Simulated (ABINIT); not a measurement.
**Geometry relaxation, with input and output: Ir2Ru3 (part 1 of 3)**

- system: Ir2Ru3 (slab, 5 atoms in the cell)
- method: Kohn-Sham DFT of a periodic cell, PBE, JTH PAW PBE v2.0, no spin polarisation (ABINIT 10.8.3)

The structure derives from a Materials Project entry.

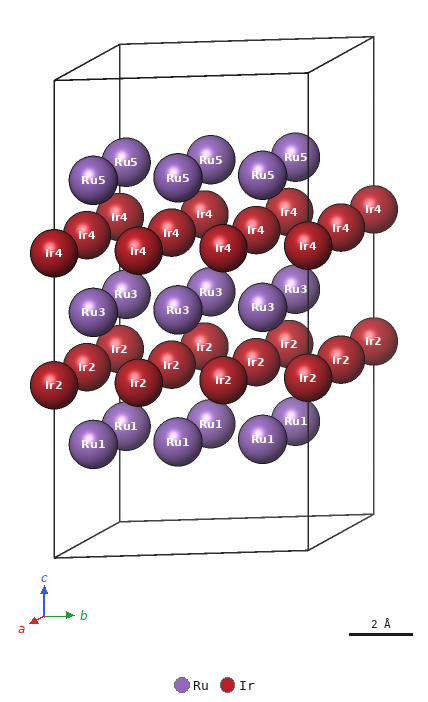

The starting structure (spheres-only view of the 2 × 3 repeat of the cell, with the vacuum cut short, seen slightly off an axis; atoms are numbered from 1 in the order of the input). An atom can appear more than once, as a periodic image.

Key numbers

| quantity | value |
| --- | --- |
| outcome | converged |
| electrons treated | 78 |
| free energy | −12002.8474 eV |
| Fermi energy | 3.958 eV |
| gap on the k-point mesh | none (metallic) |
| final volume | 152.15 Å³ |
| largest force (length of the vector) at the end | 0.004 eV/Å |
| hardware | 4 threads of Arm Neoverse V2, 24 GiB of memory available, shared host |
| wall time | 4.9 min (CPU time 19 min) |
| peak memory | 0.64 GiB |

Remarks

Spin–orbit coupling is left out, which matters for Ir.

The input
```
# Pseudopotentials
pp_dirpath "./"
pseudos "Ru.GGA_PBE-JTH.xml, Ir.GGA_PBE-JTH.xml"

# Structure
acell 5.1493356627 5.1493356627 44.7135568231
rprim
     1.0000000000     0.0000000000     0.0000000000
    -0.5000000000     0.8660254038     0.0000000000
     0.0000000000     0.0000000000     1.0000000000
ntypat 2
znucl 44 77
natom 5
typat 1 2 1 2 1
xred
     0.6666666700     0.3333333400     0.3169720090
     0.0000000000     0.0000000000     0.4084860045
     0.6666666700     0.3333333400     0.5000000000
     0.0000000000     0.0000000000     0.5915139955
     0.6666666700     0.3333333400     0.6830279910
chkprim 0
chksymtnons 0
tolsym 1.0e-6

# Plane-wave basis
ecut 16.0
pawecutdg 32.0
pawxcdev 0
pawovlp -1

# k points
kptopt 1
ngkpt 11 11 1
nshiftk 1
shiftk 0.0 0.0 0.0

# Exchange and correlation
ixc 11

# Bands and occupations
nband 47
occopt 3
tsmear 0.05 eV

# SCF cycle
nstep 120
tolvrs 1.0e-9

# Output
iomode 3
prtwf 0
prtden 0
prteig 0
prtebands 0

# Relaxation
ionmov 22
ntime 60
tolmxf 0.0001
```

Command:
```bash
mpirun --bind-to none -np 4 abinit run.abi > log 2>&1
```

The program's output
```
.Version 10.8.3 of ABINIT
 Symmetries : space group P-6 m 2 (#187); Bravais hP (primitive hexag.)
================================================================================
 Values of the parameters that define the memory need of the present run
     intxc =       0    ionmov =      22      iscf =      17    lmnmax =      18
     lnmax =       6     mgfft =     162  mpssoang =       3    mqgrid =   11387
     natom =       5  nloc_mem =       2    nspden =       1   nspinor =       1
    nsppol =       1      nsym =      12    n1xccc =       1    ntypat =       2
    occopt =       3   xclevel =       2
       mpw =        3166          nfft =       64800          nkpt =          16
Pmy_natom=         2
 PAW method is used; the additional fine FFT grid is defined by:
   mgfftf=       240    nfftf =    216000
================================================================================
================================================================================

--------------------------------------------------------------------------------
------------- Echo of variables that govern the present computation ------------
--------------------------------------------------------------------------------
 -outvars: echo values of preprocessed input variables --------
            acell      5.1493356627E+00  5.1493356627E+00  4.4713556823E+01 Bohr
              amu      1.01070000E+02  1.92220000E+02
          chkprim           0
      chksymtnons           0
             ecut      1.60000000E+01 Hartree
           ionmov          22
              ixc          11
         kptrlatt       11    0    0      0   11    0      0    0    1
          kptrlen      5.66426923E+01
            natom           5
            nband          47
            ngfft          20      20     162
          ngfftdg          30      30     240
             nkpt          16
            nstep         120
             nsym          12
            ntime          60
           ntypat           2
           occopt           3
        pawecutdg      3.20000000E+01 Hartree
          pawovlp     -1.0000000000E+00
         pawxcdev           0
           prtden           0
        prtebands           0
           prteig           0
            prtwf           0
            rprim      1.0000000000E+00  0.0000000000E+00  0.0000000000E+00
                      -5.0000000000E-01  8.6602540380E-01  0.0000000000E+00
                       0.0000000000E+00  0.0000000000E+00  1.0000000000E+00
          spgroup         187
           tolmxf      1.00000000E-04
           tolsym      1.00000000E-06
           tolvrs      1.00000000E-09
           tsmear      1.83746611E-03 Hartree
            typat      1  2  1  2  1
           useylm           1
           xangst      1.3624555411E+00  7.8661407341E-01  7.4999999955E+00
                       0.0000000000E+00  0.0000000000E+00  9.6653488160E+00
                       1.3624555411E+00  7.8661407341E-01  1.1830697637E+01
                       0.0000000000E+00  0.0000000000E+00  1.3996046457E+01
                       1.3624555411E+00  7.8661407341E-01  1.6161395278E+01
            xcart      2.5746678313E+00  1.4864851655E+00  1.4172945936E+01
                       0.0000000000E+00  0.0000000000E+00  1.8264862174E+01
                       2.5746678313E+00  1.4864851655E+00  2.2356778412E+01
                       0.0000000000E+00  0.0000000000E+00  2.6448694649E+01
                       2.5746678313E+00  1.4864851655E+00  3.0540610887E+01
             xred      6.6666666667E-01  3.3333333333E-01  3.1697200900E-01
                       0.0000000000E+00  0.0000000000E+00  4.0848600450E-01
                       6.6666666667E-01  3.3333333333E-01  5.0000000000E-01
                       0.0000000000E+00  0.0000000000E+00  5.9151399550E-01
                       6.6666666667E-01  3.3333333333E-01  6.8302799100E-01
            znucl       44.00000   77.00000

================================================================================

 chkinp: Checking input parameters for consistency.

================================================================================
== DATASET  1 ==================================================================

--- !DatasetInfo
iteration_state: {dtset: 1, }
dimensions: {natom: 5, nkpt: 16, mband: 47, nsppol: 1, nspinor: 1, nspden: 1, mpw: 3166, }
cutoff_energies: {ecut:  16.0, pawecutdg:  32.0, }
electrons: {nelect:   7.80000000E+01, charge:   0.00000000E+00, occopt:   3.00000000E+00, tsmear:   1.83746611E-03, }
meta: {optdriver: 0, ionmov: 22, optcell: 0, iscf: 17, paral_kgb: 0, }
...

 Exchange-correlation functional for the present dataset will be:
  GGA: Perdew-Burke-Ernzerhof functional - ixc=11
  J.P.Perdew, K.Burke, M.Ernzerhof, PRL 77, 3865 (1996)

 Real(R)+Recip(G) space primitive vectors, cartesian coordinates (Bohr,Bohr^-1):
 R(1)=  5.1493357  0.0000000  0.0000000  G(1)=  0.1941998  0.1121213  0.0000000
 R(2)= -2.5746678  4.4594555  0.0000000  G(2)=  0.0000000  0.2242426  0.0000000
 R(3)=  0.0000000  0.0000000 44.7135568  G(3)=  0.0000000  0.0000000  0.0223646
 Unit cell volume ucvol=  1.0267678E+03 bohr^3
 Angles (23,13,12)=  9.00000000E+01  9.00000000E+01  1.20000000E+02 degrees

 Coarse grid specifications (used for wave-functions):

 getcut: wavevector=  0.0000  0.0000  0.0000  ngfft=  20  20 162
         ecut(hartree)=     16.000   => boxcut(ratio)=   2.01211

 Fine grid specifications (used for densities):

 getcut: wavevector=  0.0000  0.0000  0.0000  ngfft=  30  30 240
         ecut(hartree)=     32.000   => boxcut(ratio)=   2.10781

--- Pseudopotential description ------------------------------------------------
- pspini: atom type   1  psp file is ./Ru.GGA_PBE-JTH.xml
 Pseudopotential format is: paw10
 basis_size (lnmax)=  6 (lmn_size= 18), orbitals=   0   0   1   1   2   2
 Spheres core radius: rc_sph= 2.21046734
 Shapefunction is SIN type: shapef(r)=[sin(pi*r/rshp)/(pi*r/rshp)]**2
 Radius for shape functions =  2.00219127
 Compensation charge density is not taken into account in XC energy/potential

- pspini: atom type   2  psp file is ./Ir.GGA_PBE-JTH.xml
 Pseudopotential format is: paw10
 basis_size (lnmax)=  6 (lmn_size= 18), orbitals=   0   0   1   1   2   2
 Spheres core radius: rc_sph= 2.51065676
 Shapefunction is SIN type: shapef(r)=[sin(pi*r/rshp)/(pi*r/rshp)]**2
 Radius for shape functions =  2.20407242
 Compensation charge density is not taken into account in XC energy/potential

   1.29941603E+04                                ecore*ucvol(ha*bohr**3)
--------------------------------------------------------------------------------

================================================================================

=== [ionmov=22] Limited-memory Broyden-Fletcher-Goldfarb-Shanno method
================================================================================

--- Iteration: ( 1/60) Internal Cycle: (1/1)
--------------------------------------------------------------------------------

---SELF-CONSISTENT-FIELD CONVERGENCE--------------------------------------------

--- !BeginCycle
iteration_state: {dtset: 1, itime: 1, icycle: 1, }
solver: {iscf: 17, nstep: 120, nline: 4, wfoptalg: 10, }
tolerances: {tolvrs: 1.00E-09, }
...

     iter   Etot(hartree)      deltaE(h)  residm     nres2
 ETOT  1  -436.47948832135    -4.365E+02 3.631E+00 2.938E+01
 ETOT  2  -441.09963623448    -4.620E+00 7.769E-02 3.401E+00
 ETOT  3  -441.10471618484    -5.080E-03 5.476E-02 4.957E+00
 ETOT  4  -441.11764946713    -1.293E-02 1.876E-02 1.103E+01
 ETOT  5  -441.09954783398     1.810E-02 1.051E-02 1.324E+00
 ETOT  6  -441.09781436567     1.733E-03 6.941E-03 4.129E-01
 ETOT  7  -441.09706740528     7.470E-04 1.129E-02 3.697E-02
 ETOT  8  -441.09699177634     7.563E-05 5.229E-03 3.043E-02
 ETOT  9  -441.09674309074     2.487E-04 4.707E-03 2.980E-02
 ETOT 10  -441.09659398975     1.491E-04 5.157E-03 5.479E-03
 ETOT 11  -441.09651459281     7.940E-05 4.932E-03 3.639E-03
 ETOT 12  -441.09650514273     9.450E-06 4.274E-03 2.924E-03
 ETOT 13  -441.09634306349     1.621E-04 4.316E-03 2.435E-03
 ETOT 14  -441.09627548251     6.758E-05 6.679E-03 1.421E-03
 ETOT 15  -441.09620709195     6.839E-05 6.884E-03 9.544E-04
 ETOT 16  -441.09618499322     2.210E-05 1.069E-02 8.157E-04
 ETOT 17  -441.09615025557     3.474E-05 3.695E-03 7.143E-04
 ETOT 18  -441.09609365774     5.660E-05 3.698E-03 5.722E-04
 ETOT 19  -441.09606007954     3.358E-05 1.428E-03 4.936E-04
 ETOT 20  -441.09601411109     4.597E-05 1.452E-03 4.157E-04
 ETOT 21  -441.09600358239     1.053E-05 1.013E-03 3.807E-04
 ETOT 22  -441.09598153682     2.205E-05 2.016E-03 3.259E-04
 ETOT 23  -441.09595315832     2.838E-05 1.460E-03 2.587E-04
 ETOT 24  -441.09590793608     4.522E-05 2.556E-03 8.897E-05
 ETOT 25  -441.09590759551     3.406E-07 1.755E-03 7.015E-05
 ETOT 26  -441.09590622757     1.368E-06 2.936E-03 4.431E-05
 ETOT 27  -441.09591929200    -1.306E-05 1.611E-03 2.085E-06
 ETOT 28  -441.09592187815    -2.586E-06 2.739E-03 6.172E-07
 ETOT 29  -441.09592377732    -1.899E-06 1.198E-03 7.779E-07
 ETOT 30  -441.09592444963    -6.723E-07 2.193E-03 1.654E-07
 ETOT 31  -441.09592469025    -2.406E-07 9.409E-04 7.500E-08
 ETOT 32  -441.09592466495     2.530E-08 1.691E-03 3.248E-08
 ETOT 33  -441.09592468080    -1.585E-08 6.861E-04 8.063E-09
 ETOT 34  -441.09592475399    -7.319E-08 1.138E-03 1.691E-09
 ETOT 35  -441.09592473616     1.783E-08 4.795E-04 1.170E-09
 ETOT 36  -441.09592469271     4.345E-08 5.354E-04 1.463E-09
 ETOT 37  -441.09592467925     1.345E-08 3.401E-04 1.916E-09
 ETOT 38  -441.09592466105     1.821E-08 4.174E-04 2.631E-09
 ETOT 39  -441.09592466069     3.584E-10 2.336E-04 2.766E-09
 ETOT 40  -441.09592468412    -2.343E-08 2.886E-04 1.916E-09
 ETOT 41  -441.09592473754    -5.342E-08 1.619E-04 3.905E-10

 At SCF step   41       nres2   =  3.91E-10 < tolvrs=  1.00E-09 =>converged.

 Cartesian components of stress tensor (hartree/bohr^3)
  sigma(1 1)=  9.90512716E-05  sigma(3 2)=  0.00000000E+00
  sigma(2 2)=  9.90512712E-05  sigma(3 1)=  0.00000000E+00
  sigma(3 3)=  3.01556168E-05  sigma(2 1)=  0.00000000E+00

--- !ResultsGS
iteration_state: {dtset: 1, itime: 1, icycle: 1, }
comment   : Summary of ground state results
lattice_vectors:
- [  5.1493357,   0.0000000,   0.0000000, ]
- [ -2.5746678,   4.4594555,   0.0000000, ]
- [  0.0000000,   0.0000000,  44.7135568, ]
lattice_lengths: [   5.14934,    5.14934,   44.71356, ]
lattice_angles: [ 90.000,  90.000, 120.000, ] # degrees, (23, 13, 12)
lattice_volume:   1.0267678E+03
convergence: {deltae: -5.342E-08, res2:  3.905E-10, residm:  1.619E-04, diffor: null, }
etotal    :  -4.41095925E+02
entropy   :   0.00000000E+00
fermie    :   1.45156907E-01
cartesian_stress_tensor: # hartree/bohr^3
- [  9.90512716E-05,   0.00000000E+00,   0.00000000E+00, ]
- [  0.00000000E+00,   9.90512712E-05,   0.00000000E+00, ]
- [  0.00000000E+00,   0.00000000E+00,   3.01556168E-05, ]
pressure_GPa:  -2.2385E+00
xred      :
- [  6.6667E-01,   3.3333E-01,   3.1697E-01, Ru]
- [  0.0000E+00,   0.0000E+00,   4.0849E-01, Ir]
- [  6.6667E-01,   3.3333E-01,   5.0000E-01, Ru]
- [  0.0000E+00,   0.0000E+00,   5.9151E-01, Ir]
- [  6.6667E-01,   3.3333E-01,   6.8303E-01, Ru]
cartesian_forces: # hartree/bohr
- [ -0.00000000E+00,  -0.00000000E+00,   6.48807056E-03, ]
- [ -2.09164475E-28,  -1.20761166E-28,  -9.72510690E-03, ]
- [  4.18328950E-28,   2.41522332E-28,  -0.00000000E+00, ]
- [ -2.09164475E-28,  -1.20761166E-28,   9.72510690E-03, ]
- [ -0.00000000E+00,  -0.00000000E+00,  -6.48807056E-03, ]
force_length_stats: {min:   4.83044663E-28, max:   9.72510690E-03, mean:   6.48527098E-03, }
...

 Integrated electronic density in atomic spheres:
 ------------------------------------------------
 Atom  Sphere_radius  Integrated_density
    1        2.21047         13.61089049
    2        2.51066         13.62082064
    3        2.21047         13.66691887
    4        2.51066         13.62082064
    5        2.21047         13.61089049

---OUTPUT-----------------------------------------------------------------------
```
